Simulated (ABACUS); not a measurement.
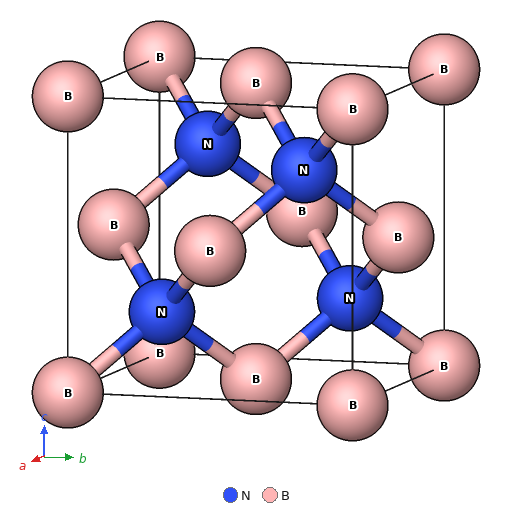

System: BN, space group F-43m (No. 216). The picture shows the conventional cell.

Input file:
```
INPUT_PARAMETERS
suffix              BN
calculation         scf
basis_type          pw
pseudo_dir          ./
symmetry            1
dft_functional      GGA_X_RPW86+GGA_C_PBE
ecutwfc             55
pseudo_rcut         10
nspin               1
nbands              8
ks_solver           dav
smearing_method     fd
smearing_sigma      0.00367493
scf_thr             1e-08
scf_nmax            100
mixing_type         broyden
mixing_beta         0.7
cal_force           1
cal_stress          1
ecutrho             440
kpar                4
```

Command:
```bash
OMP_NUM_THREADS=1 mpirun -np 4 abacus > log
```

Computed with ABACUS 3.10.1: DFT in plane waves or numerical atomic orbitals with pseudopotentials, no spin polarisation; energies at scaled volumes of the given cell, shape and fractions fixed, counted from the fit's minimum, third-order Birch-Murnaghan fit. Level: rPW86PBE.

- k mesh: 10×10×10
- occupations: Fermi–Dirac
- smearing width: 0.05 eV
- potentials: SSSP 1.3 efficiency PBE
- wave cutoff: 748.3 eV
- density cutoff: 5987 eV
- program settings: basis pw

What does the calculation give for the energy and pressure against volume? The volume takes the values 5.6017, 5.8401, 6.0785, 6.3168 Å³/atom.

A third-order Birch–Murnaghan fit gives V0 = 6.07 Å³/atom, B0 = 353 GPa and B′ = 3.7. The energy is 45.76 meV/atom at volume 5.6017 Å³/atom and 10.12 meV/atom at 6.3168 Å³/atom; the lowest computed point is at volume 6.0785 Å³/atom (0.00 meV/atom). The pressure falls from 32.65 GPa at volume 5.6017 Å³/atom to −13.39 GPa at 6.3168 Å³/atom, and changes sign near 6.07 Å³/atom.

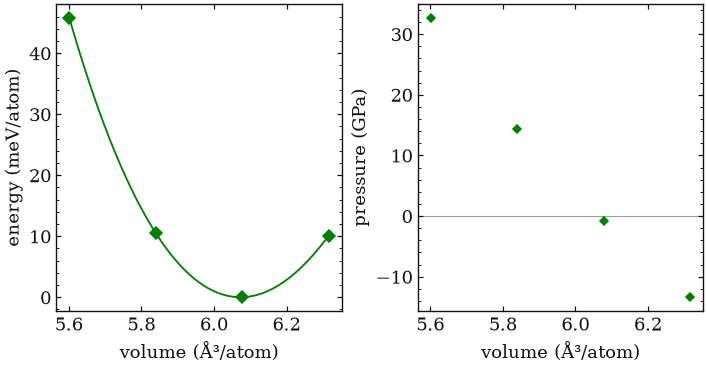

Cost: 5 timed runs behind this (rPW86PBE equation of state; inputs of 2 atoms) took 3 to 14 s of wall time each (median 3.5 s), on 4 MPI ranks of Intel Xeon Platinum 8259CL (Skylake/Cascade Lake). The hosts were shared with other jobs, which can slow a run.
